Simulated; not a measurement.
# Angle-resolved view of monolayer SrIF, part 3 of 4

How far below the vacuum do the levels of monolayer SrIF lie, and where along the normal do they sit?

DFT, PBEsol, plane-wave PAW, default files, scalar-relativistic (the session's first sound run).

So far, ionisation potential, upper face (eV): step 3 (relaxing the atoms) 6.71; step 4 (layer-resolved bands, DOS and potential) 6.71.

### Step 5. With spin–orbit coupling

This step: DFT, PBEsol, plane-wave PAW, default files, with spin-orbit coupling.

Spin–orbit coupling splits and shifts levels of heavy atoms, so the bands are solved again with spinors.

Contents of input.yaml:

```yaml
crystal:
  lattice:
    - [4.1284458058, 0.0, 0.0]
    - [0.0, 4.1284458058, 0.0]
    - [0.0, 0.0, 20.8657549463]
  atoms:
    - { symbol: I, position: [0.0, 0.5, 0.6434056259] }
    - { symbol: Sr, position: [0.5, 0.0, 0.5646012442] }
    - { symbol: F, position: [0.0, 0.0, 0.5] }
    - { symbol: F, position: [0.5, 0.5, 0.5] }
    - { symbol: Sr, position: [0.0, 0.5, 0.4353987558] }
    - { symbol: I, position: [0.5, 0.0, 0.3565943741] }
kpoints:
  mp_grid: { grid: [6, 6, 1] }
  band_path:
    path: [[0.5, 0.5, 0.0], [0.0, 0.0, 0.0], [0.5, 0.0, 0.0], [0.5, 0.5, 0.0]]
    npoints: 20
scf:
  occupations: { method: fermi_dirac, width: 0.02 }
  n_extra_bands: 20
hamiltonian:
  xc: pbesol
  pseudopotentials: { kind: paw_fr }
output:
  forces: true
  write_potential: true
  volumetric_format: []
  fatbands: true
magnetization:
  noncollinear: true
  spin_orbit: true
```

On the command line:

```
> dft run input.yaml --threads 2 --pin off --max-ram 6144MiB --backend cpu --events-out ev --progress --plain --runs-dir out
```

Numbers of over 12 decimals in the logs are rounded to 6 here.

What it wrote:

```text
[...]
non-collinear run that drives no moment, with spin-orbit: no starting moment large enough to seed its density (crystal.atoms[].spin), no starting occupations that ask for one, no magnetisation constraint and no magnetic field, so the semilocal B_xc is pinned to zero
Crystal: 6 atoms, lattice volume = 355.637 Å³
Basis set: ecut = 420 eV, 6901 PW (Γ), exchange–correlation on 60×60×288 points (8 copies of the dense FFT grid, shifted against one another)
Bands: 88, of which v1, the nominal top of the filled ones, is band 68 counted from 1 (67 counted from 0)
Symmetry: 16 space group operations + 16 with time reversal
[...]
k-points: 10 of 36
Projection manifold: j_resolved (fully-relativistic pseudo-atomic orbitals)
[...]
SCF iter   1: F=—  HF=-23470.204298 eV  |F-HF|=—  |Δ(HF+E_count)|=         —  Δρ=3.67e-2  dr2=5.95e0  dr2_m=0.00e0 (ungated)  ethr=3.10e-3  |M|=0.00e0 ∫|m|=0.00e0 μB  |m|>n=0.0e0 m-floor=0.0e0 τ_xc=0.0e0  β_m=0.30  ⟨swp⟩=11.3  Hψ=2659  notcnv=0  defer=30
[...]
spin=Noncollinear: Resta preconditioning applied to the charge; magnetization (m_x, m_y, m_z) channels mix plain (no charge-response kernel on spin).
SCF iter   2: F=—  HF=-23468.708877 eV  |F-HF|=—  |Δ(HF+E_count)|=    1.50e0  Δρ=1.15e-2  dr2=6.65e-1  dr2_m=0.00e0 (ungated)  ethr=3.10e-3  |M|=0.00e0 ∫|m|=0.00e0 μB  |m|>n=0.0e0 m-floor=0.0e0 τ_xc=0.0e0  β_m=0.35  ⟨swp⟩=3.3  Hψ=789  notcnv=0  defer=144
[...]
SCF iter   8: F=-23468.592093 eV  HF=-23468.592093 eV  |F-HF|=6.71e-9  |Δ(HF+E_count)|=   7.13e-7  Δρ=4.32e-6  dr2=6.05e-8  dr2_m=0.00e0 (ungated)  ethr=1.47e-10  |M|=0.00e0 ∫|m|=0.00e0 μB  |m|>n=0.0e0 m-floor=0.0e0 τ_xc=0.0e0  ⟨swp⟩=25.1  Hψ=4974  notcnv=0
SCF 1 converged in 8 iterations: F = -23468.592093 eV  dr2 = 6.05e-8
[...]
SCF converged after 8 iterations
Magnetization: |M| = 0.0000 μB,  M = (+0.0000, +0.0000, +0.0000) μB
Absolute magnetization: 0.0000 μB (∫|m|)
  site 0: m = (+0.0000, +0.0000, +0.0000) μB, |m| = 0.0000 μB  (R = 1.38 Å)
  site 1: m = (+0.0000, +0.0000, +0.0000) μB, |m| = 0.0000 μB  (R = 1.02 Å)
  site 2: m = (+0.0000, +0.0000, +0.0000) μB, |m| = 0.0000 μB  (R = 1.02 Å)
  site 3: m = (+0.0000, +0.0000, +0.0000) μB, |m| = 0.0000 μB  (R = 1.02 Å)
  site 4: m = (+0.0000, +0.0000, +0.0000) μB, |m| = 0.0000 μB  (R = 1.02 Å)
  site 5: m = (+0.0000, +0.0000, +0.0000) μB, |m| = 0.0000 μB  (R = 1.38 Å)
Free energy (F): -23468.592093 eV
[...]
Internal energy: -23468.592093 eV  (E = F + TS)
E sigma→0 (E₀):  -23468.592093 eV
Fermi energy:    1.220715 eV
[...]
--- Forces (eV/Å), atoms counted from 1 ---
  atom   1  I      0.00000000     0.00000000     0.08026365
  atom   2  Sr    -0.00000000     0.00000000     0.03628317
  atom   3  F      0.00000000     0.00000000    -0.00000000
  atom   4  F      0.00000000     0.00000000    -0.00000000
  atom   5  Sr    -0.00000000     0.00000000    -0.03628317
  atom   6  I      0.00000000     0.00000000    -0.08026365
  max |Σ_I F_I| component: 5.05e-29 eV/Å
--- Band table (eV; the first three rows and the last of 10) ---
  k-point 0: bands = [... 64 lower, -0.9094, -0.9094, -0.8799, -0.8799, 3.3171, 3.3171, 3.5430, 3.5430, ... 16 higher]
  k-point 1: bands = [... 64 lower, -1.0817, -1.0817, -1.0418, -1.0418, 3.6884, 3.6884, 4.0293, 4.0293, ... 16 higher]
  k-point 2: bands = [... 64 lower, -1.0777, -1.0777, -1.0428, -1.0428, 4.0435, 4.0435, 4.1949, 4.1949, ... 16 higher]
  k-point 9: bands = [... 64 lower, -1.6547, -1.6547, -1.6547, -1.6547, 3.9335, 3.9335, 3.9335, 3.9335, ... 16 higher]
```

Run time: 8.1 min. Hardware: 2 threads of Arm Neoverse V1, shared host; peak memory 2.3 GiB.

This step gave:

```
free energy                                                         : -23468.5921 eV
Fermi energy                                                        : 1.221 eV
gap on the k-mesh                                                   : 4.197 eV
gap on the path                                                     : 4.197 eV
least direct gap on the path                                        : 4.197 eV
valence top on path                                                 : 0 eV
ionisation potential, upper face                                    : 6.421 eV
upper vacuum level less the lowest empty level (Kohn–Sham affinity) : 2.224 eV
ionisation potential, lower face                                    : 6.421 eV
```

Electronic bands along the path, in eV, zero at the valence-band maximum; v1 is the highest filled band, c1 the lowest empty one:

```csv
point,v4,v3,v2,v1
M,-0.78,-0.78,-0.78,-0.78
Γ,-0.03,-0.03,0.00,0.00
X,-0.15,-0.15,-0.15,-0.15
M,-0.78,-0.78,-0.78,-0.78
```

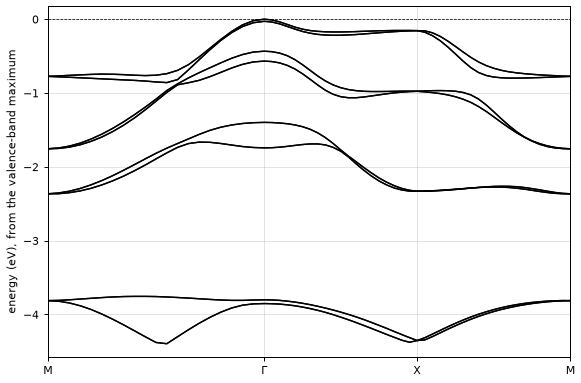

Electronic bands along the path.

The two runs compared:

```csv
quantity,this run,base run,difference
"ionisation potential, upper face (eV)",6.4211,6.7095,-0.288
upper vacuum level less the lowest empty level (Kohn–Sham affinity) (eV),2.2241,2.2289,-0.00480
gap on the k-mesh (eV),4.1970,4.4806,-0.284
```

One result that differs is the gap on the k-mesh, 4.20 eV against 4.48 eV.

### Step 6. Before relaxation

This step: DFT, PBEsol, plane-wave PAW, default files, scalar-relativistic.

The unrelaxed cell shows how much of the result comes from relaxation.

Contents of input.yaml:

```yaml
crystal:
  lattice:
    - [4.27610854, 0.0, 0.0]
    - [0.0, 4.27610854, 0.0]
    - [0.0, 0.0, 20.8657549463]
  atoms:
    - { symbol: I, position: [0.0, 0.5, 0.640559375] }
    - { symbol: Sr, position: [0.5, 0.0, 0.563610281] }
    - { symbol: F, position: [0.0, 0.0, 0.5] }
    - { symbol: F, position: [0.5, 0.5, 0.5] }
    - { symbol: Sr, position: [0.0, 0.5, 0.436389719] }
    - { symbol: I, position: [0.5, 0.0, 0.359440625] }
kpoints:
  mp_grid: { grid: [6, 6, 1] }
scf:
  occupations: { method: fermi_dirac, width: 0.02 }
  n_extra_bands: 11
hamiltonian:
  xc: pbesol
  pseudopotentials: { kind: paw }
output:
  forces: true
  write_potential: true
  volumetric_format: []
  efg: { contact_densities: true }
  dos:
    projected: true
    de: 0.05
    e_range: [-30, 12]
    method: { smearing: { sigma: 0.12, scheme: gaussian } }
  eigenstates:
    kpoints:
      - [0.5, 0.5, 0.0]
      - [0.475, 0.475, 0.0]
      - [0.45, 0.45, 0.0]
      - [0.425, 0.425, 0.0]
      - [0.4, 0.4, 0.0]
      - [0.375, 0.375, 0.0]
      # [... 40 more points ...]
      - [0.5, 0.42857143, 0.0]
      - [0.5, 0.46428571, 0.0]
    e_range: [-8.0, 6.0]
    unfold:
      supercell_matrix: [[1, 0, 0], [0, 1, 0], [0, 0, 1]]
      layers:
        axis: 3
        edges: [0.167739, 0.445623, 0.445723, 0.554277, 0.554377, 0.832261]
```

What it wrote:

```text
[...]
Crystal: 6 atoms, lattice volume = 381.533 Å³
Basis set: ecut = 420 eV, 7469 PW (Γ), exchange–correlation on 60×60×288 points (8 copies of the dense FFT grid, shifted against one another)
Bands: 45, of which v1, the nominal top of the filled ones, is band 34 counted from 1 (33 counted from 0)
Symmetry: 16 space group operations
[...]
k-points: 10 of 36
[...]
SCF iter   1: F=—  HF=-23461.444355 eV  |F-HF|=—  |Δ(HF+E_count)|=         —  Δρ=4.69e-3  dr2=5.80e-2  ethr=1.77e-3  ⟨swp⟩=15.3  Hψ=3128  notcnv=0  defer=1
[...]
SCF iter   8: F=-23461.433154 eV  HF=-23461.433154 eV  |F-HF|=1.89e-9  |Δ(HF+E_count)|=   1.89e-7  Δρ=5.77e-7  dr2=1.22e-9  ethr=4.61e-11  ⟨swp⟩=13.7  Hψ=3354  notcnv=0
SCF 1 converged in 8 iterations: F = -23461.433154 eV  dr2 = 1.22e-9
[...]
SCF converged after 8 iterations
[...]
Free energy (F): -23461.433154 eV
[...]
Internal energy: -23461.433154 eV  (E = F + TS)
E sigma→0 (E₀):  -23461.433154 eV
Fermi energy:    0.676818 eV
[...]
--- Forces (eV/Å), atoms counted from 1 ---
  atom   1  I     -0.00000000    -0.00000000    -0.04584601
  atom   2  Sr     0.00000000     0.00000000    -0.15866281
  atom   3  F      0.00000000     0.00000000     0.00000000
  atom   4  F      0.00000000     0.00000000     0.00000000
  atom   5  Sr     0.00000000     0.00000000     0.15866281
  atom   6  I     -0.00000000    -0.00000000     0.04584601
  max |Σ_I F_I| component: 3.79e-29 eV/Å
[...]
atom   1  I  V_zz =    -8.272058   η = 0.0000   by run symmetry: allowed
            electrostatic potential = -8880.248321 V   contact ρ = 1601669.763238 e/Å³
  atom   2  Sr V_zz =    +3.708026   η = 0.0000   by run symmetry: allowed
            electrostatic potential = -5499.862914 V   contact ρ = 400379.644461 e/Å³
  atom   3  F  V_zz =    -0.392151   η = 0.0000   by run symmetry: allowed
            electrostatic potential = -729.984029 V   contact ρ = 3109.257914 e/Å³
  atom   4  F  V_zz =    -0.392151   η = 0.0000   by run symmetry: allowed
            electrostatic potential = -729.984029 V   contact ρ = 3109.257914 e/Å³
  atom   5  Sr V_zz =    +3.708026   η = 0.0000   by run symmetry: allowed
            electrostatic potential = -5499.862914 V   contact ρ = 400379.644461 e/Å³
  atom   6  I  V_zz =    -8.272058   η = 0.0000   by run symmetry: allowed
            electrostatic potential = -8880.248321 V   contact ρ = 1601669.763238 e/Å³
--- Band table (eV; the first three rows and the last of 10) ---
  k-point 0: bands = [... 30 lower, -1.6778, -1.6778, -1.6514, -1.6514, 2.9268, 3.0567, 3.3342, 3.8862, ... 7 higher]
  k-point 1: bands = [... 30 lower, -2.1589, -2.0695, -1.6680, -1.6412, 3.3441, 3.4375, 3.8944, 4.2467, ... 7 higher]
  k-point 2: bands = [... 30 lower, -2.1682, -2.0635, -1.6438, -1.6233, 3.6751, 3.8359, 4.3436, 4.4732, ... 7 higher]
  k-point 9: bands = [... 30 lower, -3.0214, -3.0214, -1.9984, -1.9984, 3.5453, 3.5453, 4.9952, 4.9952, ... 7 higher]
```

Run time: 30 s. Hardware: 2 threads; peak memory 0.84 GiB.

This step gave:

```yaml
free_energy: -23461.4332 eV
fermi_energy: 0.6768 eV
gap_on_the_k_mesh: 4.549 eV
share_of_occupied_states_in_no_projected_shell: 0.0103 of the occupied states in the window
ionisation_potential_upper_face: 6.831 eV
upper_vacuum_level_less_the_lowest_empty_level_kohn_sham_affinity: 2.281 eV
ionisation_potential_lower_face: 6.831 eV
```

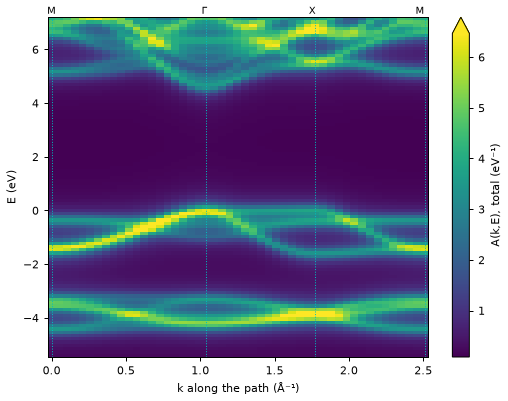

A(k,E), total over k along the path and E. Zero: valence-band maximum.

Peaks of A(k,E) at the labelled points: for each region the eleven nearest the zero at most, each over 6 % of that point's highest, and the highest may be left out; weight and spread sum the levels within three half widths or 0.3 eV, so near peaks share levels. Peaks of the spectral function, the first 40 of 52 rows:

```csv
point,weight on,E (eV),A (1/eV),weight near the peak,rms spread of levels (eV)
M,total,-4.42,3.493,2,0
M,total,-3.48,4.96,4,0.117
M,total,-1.42,6.517,4,0.017
M,total,-0.38,3.459,2,0
M,total,5.16,3.335,2,0
M,total,6.66,4.463,4,0.169
M,total,6.96,4.909,6,0.296
M,top,-1.42,3.126,1.943,0.017
M,top,-0.38,1.589,0.925,0
M,top,5.16,1.458,0.886,0
M,top,6.64,1.352,1.093,0.168
M,top,6.96,1.367,1.876,0.313
M,middle,-4.42,3.258,1.886,0
M,middle,-3.4,4.671,3.817,0.117
M,middle,5.18,0.42,0.228,0
M,middle,6.94,2.174,2.24,0.257
Γ,total,-4.2,5.449,4,0.129
Γ,total,-3.32,3.615,2,0
Γ,total,-0.96,2.228,2,0.217
Γ,total,-0.5,2.825,6,0.362
Γ,total,-0.04,6.671,5,0.201
Γ,total,4.64,3.531,3,0.17
Γ,total,5.52,2.535,3,0.394
Γ,total,5.94,2.856,4,0.347
Γ,total,6.34,3.929,4,0.315
Γ,total,6.84,3.194,6,0.402
Γ,top,-4.22,0.235,0.164,0.128
Γ,top,-0.96,1.017,0.907,0.217
Γ,top,-0.04,3.25,2.405,0.195
Γ,top,4.66,1.467,1.271,0.17
Γ,top,5.52,1.029,1.218,0.388
Γ,top,5.94,0.99,1.428,0.359
Γ,top,6.34,1.276,1.215,0.299
Γ,middle,-4.2,4.98,3.671,0.128
Γ,middle,-3.32,3.444,1.942,0
Γ,middle,4.62,0.579,0.45,0.162
Γ,middle,6.3,0.937,0.931,0.31
X,total,-3.86,8.678,6,0.067
X,total,-1.6,3.399,2,0
X,total,-0.4,3.928,4,0.208
```

From the valence-band maximum. Planar mean, electrostatic potential against z:

```csv
z (Å),"planar mean, electrostatic potential (eV)"
0,6.83
2,6.83
4,6.83
6,6.28
8,-1.16
10,-1.47
12,-7.81
14,1.78
16,6.81
18,6.83
20,6.83
```

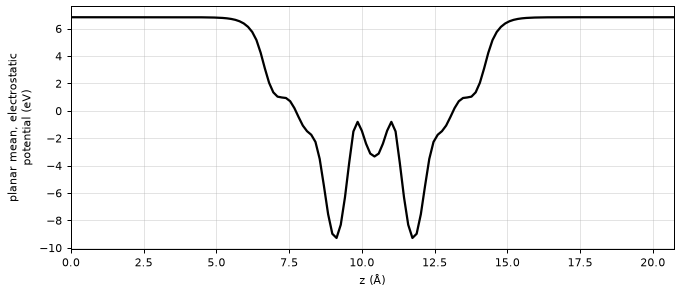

Planar mean, electrostatic potential against z.

Levels are drawn here with a half width of 0.2 eV, so heights of A(k,E) don't compare between steps with other widths.

The two runs compared:

```csv
quantity,this run,base run,difference
"ionisation potential, upper face (eV)",6.8308,6.7095,0.121
upper vacuum level less the lowest empty level (Kohn–Sham affinity) (eV),2.2815,2.2289,0.0526
gap on the k-mesh (eV),4.5493,4.4806,0.0686
```

One result that differs is the upper vacuum level less the lowest empty level (Kohn–Sham affinity), 2.28 eV against 2.23 eV.

### Step 7. Spin texture

This step: DFT, PBEsol, plane-wave PAW, default files, with spin-orbit coupling.

Spinor states on a small grid round the zone centre. With an inversion centre and no moments every level is a pair of opposite spins, so no net spin is expected.

Contents of input.yaml:

```yaml
crystal:
  lattice:
    - [4.1284458058, 0.0, 0.0]
    - [0.0, 4.1284458058, 0.0]
    - [0.0, 0.0, 20.8657549463]
  atoms:
    - { symbol: I, position: [0.0, 0.5, 0.6434056259] }
    - { symbol: Sr, position: [0.5, 0.0, 0.5646012442] }
    - { symbol: F, position: [0.0, 0.0, 0.5] }
    - { symbol: F, position: [0.5, 0.5, 0.5] }
    - { symbol: Sr, position: [0.0, 0.5, 0.4353987558] }
    - { symbol: I, position: [0.5, 0.0, 0.3565943741] }
kpoints:
  mp_grid: { grid: [6, 6, 1] }
  band_path:
    path:
      - [-0.1642656, -0.1642656, 0.0]
      - [-0.1231992, -0.1642656, 0.0]
      - [-0.0821328, -0.1642656, 0.0]
      - [-0.0410664, -0.1642656, 0.0]
      - [0.0, -0.1642656, 0.0]
      - [0.0410664, -0.1642656, 0.0]
      # [... 73 more points ...]
      - [0.1231992, 0.1642656, 0.0]
      - [0.1642656, 0.1642656, 0.0]
    npoints: 1
scf:
  occupations: { method: fermi_dirac, width: 0.02 }
  n_extra_bands: 20
hamiltonian:
  xc: pbesol
  pseudopotentials: { kind: paw_fr }
output:
  forces: true
  write_potential: true
  volumetric_format: []
  fatbands: true
magnetization:
  noncollinear: true
  spin_orbit: true
```

What it wrote:

```text
[...]
Crystal: 6 atoms, lattice volume = 355.637 Å³
Basis set: ecut = 420 eV, 6901 PW (Γ), exchange–correlation on 60×60×288 points (8 copies of the dense FFT grid, shifted against one another)
Bands: 88, of which v1, the nominal top of the filled ones, is band 68 counted from 1 (67 counted from 0)
Symmetry: 16 space group operations + 16 with time reversal
[...]
k-points: 10 of 36
Projection manifold: j_resolved (fully-relativistic pseudo-atomic orbitals)
[...]
SCF iter   1: F=—  HF=-23470.204298 eV  |F-HF|=—  |Δ(HF+E_count)|=         —  Δρ=3.67e-2  dr2=5.95e0  dr2_m=0.00e0 (ungated)  ethr=3.10e-3  |M|=0.00e0 ∫|m|=0.00e0 μB  |m|>n=0.0e0 m-floor=0.0e0 τ_xc=0.0e0  β_m=0.30  ⟨swp⟩=11.3  Hψ=2659  notcnv=0  defer=30
[...]
SCF iter   8: F=-23468.592093 eV  HF=-23468.592093 eV  |F-HF|=6.71e-9  |Δ(HF+E_count)|=   7.13e-7  Δρ=4.32e-6  dr2=6.05e-8  dr2_m=0.00e0 (ungated)  ethr=1.47e-10  |M|=0.00e0 ∫|m|=0.00e0 μB  |m|>n=0.0e0 m-floor=0.0e0 τ_xc=0.0e0  ⟨swp⟩=25.1  Hψ=4974  notcnv=0
SCF 1 converged in 8 iterations: F = -23468.592093 eV  dr2 = 6.05e-8
[...]
SCF converged after 8 iterations
Magnetization: |M| = 0.0000 μB,  M = (+0.0000, +0.0000, +0.0000) μB
Absolute magnetization: 0.0000 μB (∫|m|)
  site 0: m = (+0.0000, +0.0000, +0.0000) μB, |m| = 0.0000 μB  (R = 1.38 Å)
  site 1: m = (+0.0000, +0.0000, +0.0000) μB, |m| = 0.0000 μB  (R = 1.02 Å)
  site 2: m = (+0.0000, +0.0000, +0.0000) μB, |m| = 0.0000 μB  (R = 1.02 Å)
  site 3: m = (+0.0000, +0.0000, +0.0000) μB, |m| = 0.0000 μB  (R = 1.02 Å)
  site 4: m = (+0.0000, +0.0000, +0.0000) μB, |m| = 0.0000 μB  (R = 1.02 Å)
  site 5: m = (+0.0000, +0.0000, +0.0000) μB, |m| = 0.0000 μB  (R = 1.38 Å)
Free energy (F): -23468.592093 eV
[...]
Internal energy: -23468.592093 eV  (E = F + TS)
E sigma→0 (E₀):  -23468.592093 eV
Fermi energy:    1.220715 eV
[...]
--- Forces (eV/Å), atoms counted from 1 ---
  atom   1  I      0.00000000     0.00000000     0.08026365
  atom   2  Sr    -0.00000000     0.00000000     0.03628317
  atom   3  F      0.00000000     0.00000000    -0.00000000
  atom   4  F      0.00000000     0.00000000    -0.00000000
  atom   5  Sr    -0.00000000     0.00000000    -0.03628317
  atom   6  I      0.00000000     0.00000000    -0.08026365
  max |Σ_I F_I| component: 5.05e-29 eV/Å
--- Band table (eV; the first three rows and the last of 10) ---
  k-point 0: bands = [... 64 lower, -0.9094, -0.9094, -0.8799, -0.8799, 3.3171, 3.3171, 3.5430, 3.5430, ... 16 higher]
  k-point 1: bands = [... 64 lower, -1.0817, -1.0817, -1.0418, -1.0418, 3.6884, 3.6884, 4.0293, 4.0293, ... 16 higher]
  k-point 2: bands = [... 64 lower, -1.0777, -1.0777, -1.0428, -1.0428, 4.0435, 4.0435, 4.1949, 4.1949, ... 16 higher]
  k-point 9: bands = [... 64 lower, -1.6547, -1.6547, -1.6547, -1.6547, 3.9335, 3.9335, 3.9335, 3.9335, ... 16 higher]
```

Wall time 9.5 min (2 threads); peak memory 2.6 GiB.

Numbers from this step:

```
free energy                                                         : -23468.5921 eV
Fermi energy                                                        : 1.221 eV
gap on the k-mesh                                                   : 4.197 eV
ionisation potential, upper face                                    : 6.421 eV
upper vacuum level less the lowest empty level (Kohn–Sham affinity) : 2.224 eV
ionisation potential, lower face                                    : 6.421 eV
```

The spin that the program lists for each member of a degenerate pair is arbitrary, and the pair's sum vanishes, so no texture is drawn.

(Continued in part 4 of 4.)

[Logs are printed without paths, hosts, clocks, repeated set-up lines and the standing remarks that a program may print on its own settings, such as how far it seeks lower states.]

[Hosts, paths, dates, database ids (printed as entryN), source tags and the programs' standing remarks are cut or masked in the printed files.]

[Maps of the electrostatic potential energy from the program leave out the sawtooth potential of an applied field or a dipole correction, so their vacuum need not be flat; work functions include it.]
